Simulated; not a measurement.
Single-point calculation, with input and output: Mg$_{4}$Te$_{3}$ (charge +2)

Mg$_{4}$Te$_{3}$, charge +2, computed with RKS wB97M-V/STO-3G.

The geometry comes from this level: r2SCAN-D4/def2-SVP.

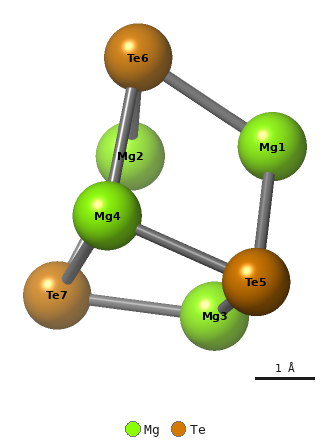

**Figure 1.** The input geometry (ball-and-stick view, seen at a tilt; atoms are numbered from 1 in the order of the input). Sticks mark near contacts.

Key numbers

| quantity | value |
| --- | --- |
| outcome | converged |
| total energy | −556157.8430 eV |
| SCF solution under orbital rotations | stable |
| hardware | 4 threads of Arm Neoverse V1, 23 GiB of memory available, shared host |
| wall time | 13 s (CPU time 50 s) |
| peak memory | 0.8 GiB |

Input file
```yaml
crystal:
  periodic: [false, false, false]
  atoms:
    - {symbol: Mg, position_ang: [-1.573496, -1.070257, -0.895248]}
    - {symbol: Mg, position_ang: [1.176882, -1.578782, 0.738598]}
    - {symbol: Mg, position_ang: [1.109720, 0.554001, -1.696979]}
    - {symbol: Mg, position_ang: [-0.383521, 1.125398, 0.996365]}
    - {symbol: Te, position_ang: [-1.426196, 1.558194, -1.615516]}
    - {symbol: Te, position_ang: [-1.333291, -1.433156, 1.799313]}
    - {symbol: Te, position_ang: [2.429892, 0.844611, 0.673469]}
basis:
  gaussian: {orbitals: STO-3G}
total_charge: 2
hamiltonian: {xc: {name: wB97M-V}}
```

Command:
```bash
dft run in.yaml --threads 4 --pin off --events-out ev --progress --plain --max-ram 4787MiB
```

Log
```
Functional definition: wB97M-V
  name "wB97M-V"
  cite "Mardirossian & Head-Gordon, J. Chem. Phys. 144, 214110 (2016) doi:10.1063/1.4952647"
  cite "Becke, J. Chem. Phys. 107, 8554 (1997) doi:10.1063/1.475007"
  cite "Vydrov & Van Voorhis, J. Chem. Phys. 133, 244103 (2010) doi:10.1063/1.3521275"
  # Of w^i u^j: cxij and so on, Table III.
  parameter omega = 0.3/bohr
  parameter cx = 0.15
  parameter cx01 = 1.007
  parameter cx10 = 0.259
  parameter css00 = 0.443
  parameter css04 = -1.437
  parameter css10 = -4.535
  parameter css20 = -3.390
  parameter css43 = 4.278
  parameter cos00 = 1.000
  parameter cos10 = 1.358
  parameter cos20 = 2.924
  parameter cos21 = -8.812
  parameter cos60 = -1.390
  parameter cos61 = 9.142
  parameter b = 6.0
  parameter c = 0.01
  gx(w, u) = 1 - cx + cx01*u + cx10*w
  gss(w, u) = css00 + css04*u^4 + css10*w + css20*w^2 + css43*w^4*u^3
  gos(w, u) = cos00 + cos10*w + (cos20 + cos21*u)*w^2 + (cos60 + cos61*u)*w^6
  exchange = spin_sum(e_x_unif_sr(omega)*gx(b97_w, b97_u_x)) + cx*exact_x_sr(omega) + exact_x_lr(omega)
  correlation = spin_sum(e_c_pw_mod_same_spin*gss(b97_w, b97_u_same))
      + integral(e_c_pw_mod_opposite_spin*gos(b97_w_opposite, b97_u_opposite)) + vv10(b, c)
1186 factors; integrals over basis functions are off by at most 1.9e-4 eV
320 factors; integrals over basis functions are off by at most 2.4e-6 eV
mean field evaluation 1: about -556149.5509 eV, gradient 4.1e1 eV
mean field evaluation 2: about -556153.8117 eV, gradient 3.2e1 eV
mean field evaluation 4: about -556157.8440 eV, gradient 5.8e-1 eV
mean field evaluation 8: about -556157.8430 eV, gradient 2.8e-2 eV
mean field -556157.84300376 eV, -20438.4237530626 hartree, gradient 6.3e-5 eV, S^2 0.000000; 0 other end points of the search recorded, 0 dependent functions left out
reference -556157.84303949 eV, -20438.4237543756 hartree; 101, 101 occupied and 16, 16 virtual orbitals, 1186 factors
Total energy: -556157.84303949 eV, -20438.4237543756 hartree
```
